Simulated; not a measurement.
# Density of states of KClO₂

KClO₂ in the orthorhombic space group Cmcm; a = 6.145 Å, b = 6.380 Å and c = 7.375 Å. Calculated with the PBEsol functional (a plane-wave cutoff of 420 eV and 6 × 6 × 4 k-points); the density of states was taken on 10 × 10 × 6 k-points. The curves are smoothed (Gaussian, σ = 0.1 eV). Zero is the top of the valence band. Much of the empty weight without a curve is what the projection leaves unassigned; part of that should be K 3d, which it lacks.

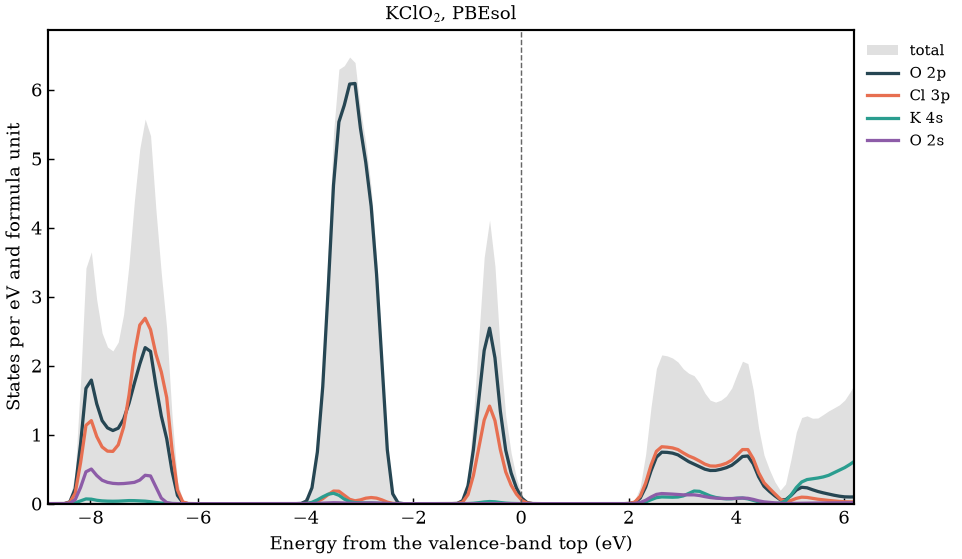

At the top of the valence band, within 1 eV of its edge, the states are mainly O 2p (62 %) with Cl 3p (35 %). The gap is 2.2 eV wide. Three groups of filled states stand apart in the plot, at least 1.7 eV from each other: 2 electrons per formula unit between −0.9 and 0.0 eV (O 2p leads), 6 electrons per formula unit between −3.8 and −2.6 eV (O 2p leads) and 6 electrons per formula unit between −8.2 and −6.5 eV (Cl 3p and O 2p lead). The tallest filled peak in the plot stands near −3.2 eV and is almost purely O 2p (93 %).

PBEsol as a rule gives too small a gap.

Cost of the run (SCF, bands and DOS, PBEsol, KClO2, 8 atoms, k-mesh 6×6×4, cutoff 420 eV, dense mesh 10×10×6): 29 s of wall time on 2 threads of Arm Neoverse V2, shared host.
